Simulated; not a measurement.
# NH₃+ (doublet): correlated methods under varied settings at scale of all distances = 1.102

What do other methods, bases and active spaces give for NH₃+ (doublet) at this geometry, and how long do they take?

Method: the settings change from run to run; program: unnamed code, Gaussian basis.

## (1) The geometry

The geometry derives from a PBE0/def2-TZVP stationary point (not a proven minimum). All distances are scaled together.

4 atoms, charge 1, spin multiplicity 2.

Atoms are counted from 1 here; the program's logs count them from 0.

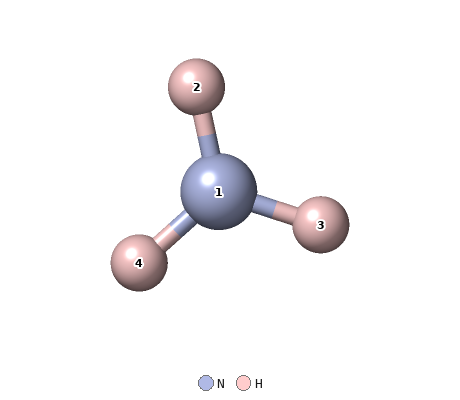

The structure; nitrogen light blue, hydrogen pink; atoms are numbered from 1 in the order of the file.

## (2) CCSD(T) on ROHF/6-31G

in.yaml

```yaml
crystal:
  periodic: [false, false, false]
  atoms:
    - {symbol: N, position_ang: [0.000000, 0.000000, 0.000000]}
    - {symbol: H, position_ang: [1.128471, 0.015158, -0.000077]}
    - {symbol: H, position_ang: [-0.577363, 0.969701, -0.003044]}
    - {symbol: H, position_ang: [-0.551108, -0.984859, 0.003121]}
basis:
  gaussian: {orbitals: 6-31G}
total_charge: 1
magnetization: {spin_polarized: false, initial_magnetization: 1}
correlation: {method: ccsd_t, electrons: all}
scf: {omitted_lower_state_checks: [cluster_reference]}
```

Started as:

```
$ dft run in.yaml --threads 1 --pin off --events-out ev --progress --plain --max-ram 2393MiB
```

The log of the run:

```text
Functional definition: HF
  name "HF"
  cite "Fock, Z. Phys. 61, 126 (1930) doi:10.1007/BF01340294"
  parent pbe
  exchange = exact_x
  correlation = 0
these checks for a lower state are left out or cut short: cluster_reference
228 factors; integrals over basis functions are off by at most 2.8e-4 eV
mean field evaluation 1: about -1517.5019 eV, gradient 2.7e1 eV
mean field evaluation 2: about -1517.5003 eV, gradient 2.7e1 eV
mean field evaluation 4: about -1519.1255 eV, gradient 1.3e0 eV
mean field evaluation 8: about -1519.1306 eV, gradient 2.0e-4 eV
mean field -1519.13062567 eV, -55.8270207895 hartree, gradient 2.0e-6 eV, S^2 0.750000; 0 other end points of the search recorded, 0 dependent functions left out
reference -1519.13062567 eV, -55.8270207895 hartree; 5, 4 occupied and 10, 11 virtual orbitals, 228 factors
second order -2.63198055 eV of doubles, -0.04152406 eV of singles
cycle   1  -2.99035826 eV  change   -3.1e-1 eV  update   4.4e-2
cycle   2  -3.17368171 eV  change   -1.8e-1 eV  update   2.0e-2
cycle   3  -3.19136865 eV  change   -1.8e-2 eV  update   5.9e-3
cycle   4  -3.19519551 eV  change   -3.8e-3 eV  update   2.4e-3
cycle   5  -3.19603826 eV  change   -8.4e-4 eV  update   7.4e-4
cycle   6  -3.19622766 eV  change   -1.9e-4 eV  update   2.3e-4
cycle   7  -3.19629756 eV  change   -7.0e-5 eV  update   5.0e-5
cycle   8  -3.19630340 eV  change   -5.8e-6 eV  update   9.2e-6
perturbative correction -0.03132776 eV, -0.0011512739 hartree
Total energy: -1522.35825682 eV, -55.9456340468 hartree
Checks for a lower state left out: cluster_reference
```

Run time: 0.24 s. Hardware: 1 thread of Intel Xeon Platinum 8488C, shared host.

From the report: correlation -3.2276 eV; T1 0.016; largest double amplitude 0.05.

## (3) CCSDT(Q)/B/def2-SVP

in.yaml, as its differences from that of step 2:

```diff
@@ -8,6 +8,6 @@
 basis:
-  gaussian: {orbitals: 6-31G}
+  gaussian: {orbitals: def2-SVP}
 total_charge: 1
 magnetization: {spin_polarized: false, initial_magnetization: 1}
-correlation: {method: ccsd_t, electrons: all}
-scf: {omitted_lower_state_checks: [cluster_reference]}
+hamiltonian: {xc: {name: PBE}}
+correlation: {method: ccsdt_q_b, electrons: all}
```

Same command.

The log of the run, shortened:

```text
Functional definition: PBE
  name "PBE"
  cite "Perdew, Burke & Ernzerhof, Phys. Rev. Lett. 77, 3865 (1996) doi:10.1103/PhysRevLett.77.3865"
  parent pbe
[...]
525 factors; integrals over basis functions are off by at most 2.4e-7 eV
[...]
mean field -1525.31915506 eV, -56.0544450498 hartree, gradient 1.9e-6 eV, S^2 0.750000; 0 other end points of the search recorded, 0 dependent functions left out
reference -1518.46839218 eV, -55.8026841577 hartree; 5, 4 occupied and 24, 25 virtual orbitals, 525 factors
second order -4.24580902 eV of doubles, -0.20021917 eV of singles
cycle   1  -4.79992939 eV  change   -3.5e-1 eV  update   4.3e-2
[...]
cycle  13  -5.05564305 eV  change    2.8e-7 eV  update   1.3e-7
perturbative correction -0.00645981 eV, -0.0002373938 hartree
Total energy: -1523.53049504 eV, -55.9887130068 hartree
```

It took 4.8 s on 1 thread of Intel Xeon Platinum 8488C, shared host.

From the report: correlation -5.0621 eV; T1 0.015; largest double amplitude 0.04. The orbitals are Kohn-Sham ones, so correlation energy and T1 don't compare with those on Hartree-Fock orbitals.

## (4) CCSDT(Q)/B on UHF/6-31G

in.yaml, as its differences from that of step 3:

```diff
@@ -8,6 +8,6 @@
 basis:
-  gaussian: {orbitals: def2-SVP}
+  gaussian: {orbitals: 6-31G}
 total_charge: 1
-magnetization: {spin_polarized: false, initial_magnetization: 1}
-hamiltonian: {xc: {name: PBE}}
+magnetization: {spin_polarized: true, initial_magnetization: 1}
 correlation: {method: ccsdt_q_b, electrons: all}
+output: {forces: true}
```

The command is unchanged.

The log of the run, shortened:

```text
Functional definition: HF
  name "HF"
  cite "Fock, Z. Phys. 61, 126 (1930) doi:10.1007/BF01340294"
  parent pbe
[...]
342 factors; integrals over basis functions are off by at most 5.7e-8 eV
[...]
mean field -1519.23371091 eV, -55.8308091023 hartree, gradient 1.5e-6 eV, S^2 0.766698; 0 other end points of the search recorded, 0 dependent functions left out
reference -1519.23371091 eV, -55.8308091023 hartree; 5, 4 occupied and 10, 11 virtual orbitals, 342 factors
second order -2.59782499 eV of doubles, -0.00000000 eV of singles
cycle   1  -2.89383940 eV  change   -3.0e-1 eV  update   4.3e-2
[...]
cycle  12  -3.12973465 eV  change    4.5e-7 eV  update   3.5e-7
perturbative correction -0.00631722 eV, -0.0002321535 hartree
[...]
Total energy: -1522.36976278 eV, -55.9460568828 hartree
Atom 0 at     0.000000     0.000000     0.000000 Å, force    -0.000003    -0.000000     0.000000 eV/Å
Atom 1 at     1.128471     0.015158    -0.000077 Å, force    -2.994160    -0.040219     0.000204 eV/Å
Atom 2 at    -0.577363     0.969701    -0.003044 Å, force     1.531912    -2.572902     0.008077 eV/Å
Atom 3 at    -0.551108    -0.984859     0.003121 Å, force     1.462251     2.613121    -0.008281 eV/Å
Dipole moment:    -0.000000    -0.000000     0.000000 e Å
```

Run time: 7 s. Hardware: 1 thread of Intel Xeon Platinum 8488C, shared host.

From the report: ⟨S²⟩ of the determinant 0.767 (pure doublet: 0.75); correlation -3.1361 eV; T1 0.009; largest double amplitude 0.05.

## (5) CASSCF(5,8)/cc-pVDZ

in.yaml, as its differences from that of step 4:

```diff
@@ -8,6 +8,5 @@
 basis:
-  gaussian: {orbitals: 6-31G}
+  gaussian: {orbitals: cc-pVDZ}
 total_charge: 1
-magnetization: {spin_polarized: true, initial_magnetization: 1}
-correlation: {method: ccsdt_q_b, electrons: all}
-output: {forces: true}
+magnetization: {spin_polarized: false, initial_magnetization: 1}
+correlation: {active_space: {window: {electrons: 5, orbitals: 8}, states: [{multiplicity: 2, weights: [1, 1, 0.5]}, {multiplicity: 4, weights: [1]}], root: 1}}
```

The command is unchanged.

The log of the run:

```text
Functional definition: HF
  name "HF"
  cite "Fock, Z. Phys. 61, 126 (1930) doi:10.1007/BF01340294"
  parent pbe
  exchange = exact_x
  correlation = 0
520 factors; integrals over basis functions are off by at most 2.0e-7 eV
mean field evaluation 1: about -1518.1009 eV, gradient 2.8e1 eV
mean field evaluation 2: about -1518.1000 eV, gradient 2.8e1 eV
mean field evaluation 4: about -1519.8803 eV, gradient 1.5e0 eV
mean field evaluation 8: about -1519.8894 eV, gradient 5.6e-5 eV
mean field -1519.88940324 eV, -55.8549053511 hartree, gradient 7.1e-7 eV, S^2 0.750000; 0 other end points of the search recorded, 0 dependent functions left out
reference -1519.88940324 eV, -55.8549053511 hartree; 5, 4 occupied and 24, 25 virtual orbitals, 520 factors
state -1521.51838586 eV, -55.9147693582 hartree
state -1514.82588255 eV, -55.6688243978 hartree
state -1514.65136543 eV, -55.6624110121 hartree
state -1509.33783880 eV, -55.4671425098 hartree
Total energy: -1514.82588255 eV, -55.6688243978 hartree
```

It took 14 s on 1 thread of Intel Xeon Platinum 8488C, shared host.

From the report: 1,568 determinants; active occupations (of the averaged states) 1.79, 1.45, 1.41, 0.29, 0.02, 0.01, 0.01, 0.00.

## (6) All runs side by side

```
                                             level  correlated  functions  energy (eV)    time
                             CCSD(T) on ROHF/6-31G         all         15   -1522.3583  0.24 s
             CCSDT(Q)/B/def2-SVP (on PBE orbitals)         all         29   -1523.5305   4.8 s
                           CCSDT(Q)/B on UHF/6-31G         all         15   -1522.3698     7 s
CASSCF(5,8)/cc-pVDZ (excited root 1 of an average)                     29   -1514.8259    14 s
```

## (7) Outcome

| quantity | value |
| --- | --- |
| runs | 4 |
| quickest | CCSD(T) on ROHF/6-31G, 0.24 s |
| slowest | CASSCF(5,8)/cc-pVDZ (excited root 1 of an average), 14 s |

In words: Total energies in different bases, with other cores or another treatment of relativity can't be set against each other. CASSCF(5,8)/cc-pVDZ (excited root 1 of an average) took 56 times as long as CCSD(T) on ROHF/6-31G; the jobs differ in more than the method.
